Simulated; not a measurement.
# How the atoms sit in GaPO₄

GaPO₄, trigonal, space group P3₁21 (No. 152), a = 4.921 Å and c = 11.109 Å. The picture shows the structure after relaxing cell and atoms with PBEsol.

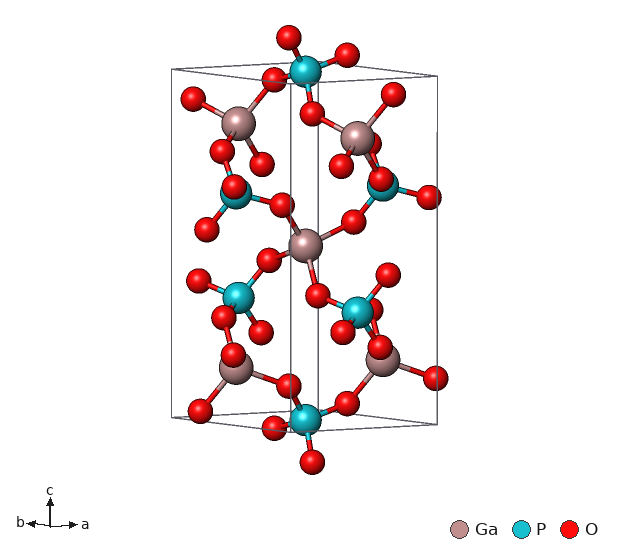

The frame is the conventional cell. Atoms beyond the cell are drawn where they complete the neighbours of those inside.

**How many O atoms surround each Ga, and how are they arranged?** Four O, at the corners of a tetrahedron, 1.82–1.83 Å away.

**By how many O atoms is P surrounded, and in which shape?** Four O, at the corners of a tetrahedron, 1.54 Å away.

**And seen from O: to which atoms is it bound?** To one Ga and one P.

The run says nothing on whether this crystal structure is the stable one.

Measured cost: 4.4 min on 1 thread of Arm Neoverse V2, shared host (cell relaxation, PBEsol, GaPO4, 18 atoms, k-mesh 6×6×3, cutoff 420 eV).
